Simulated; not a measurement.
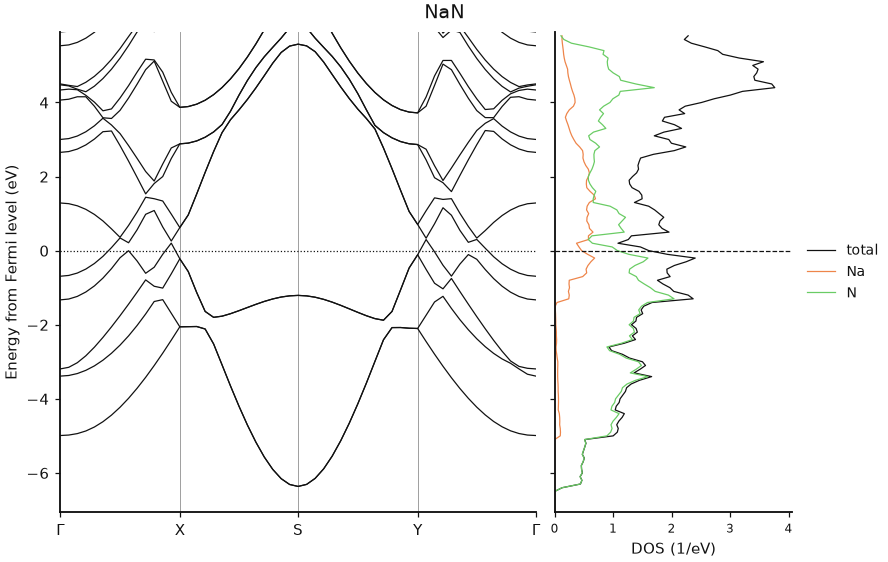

Band structure and density of states. Energies are counted from the Fermi level. The partial curves are projected on Löwdin-orthogonalised atomic shells; they sum to less than the total at higher energies, where shells without a projector contribute.

Input of the run:

```
crystal:
  lattice:
    - [2.8499172934, 0.0, 0.0]
    - [0.0, 2.8821557119, 0.0]
    - [0.0, 0.0, 30.5214124]
  atoms:
    - { symbol: Na, position: [0.0, 0.0, 0.2323339258] }
    - { symbol: Na, position: [0.5, 0.5, 0.3574159771] }
    - { symbol: "N", position: [0.0, 0.5, 0.29329424] }
    - { symbol: "N", position: [0.5, 0.0, 0.2964556629] }
  periodic: [true, true, false]
basis:
  ecutwfc: 420
kpoints:
  mp_grid: { grid: [16, 16, 1] }
  band_path:
    path:
      - [0.0, 0.0, 0.0]
      - [0.5, 0.0, 0.0]
      - [0.5, 0.5, 0.0]
      - [0.0, 0.5, 0.0]
      - [0.0, 0.0, 0.0]
    npoints: 14
hamiltonian:
  xc: pbe
scf:
  occupations: { method: gaussian, width: 0.1 }
  n_extra_bands: 10
output:
  forces: true
  stress: true
  eigenvalues: true
  populations: true
  dos: { projected: true, de: 0.02, nscf_kmesh: { grid: [20, 20, 1] } }
  bader: true
  write_density: true
  write_potential: true
  elf: true
  volumetric_format: npy
```

Launched with:
```bash
dft run input.yaml --threads 1 --pin off --max-ram 2048MiB --backend cpu --events-out ev --progress --plain --runs-dir out
```

Does this material conduct, going by its bands?

A metal: 2 bands cross the Fermi level along this path.

Which states dominate at the Fermi level?

By projected weight, the states within 0.3 eV of the Fermi level are N (70 %) and Na (30 %).

The structure is an invented one, so it need not be a known or stable phase. The starting guess was a poor one.

Cost: the PBE single point behind this (4 atoms in its input) took 88 s (wall time) on one thread of Intel Xeon at 2.6 GHz (Ice Lake), with a peak memory of 0.84 GiB. The host was shared, so the time is rough. The program was a development build.
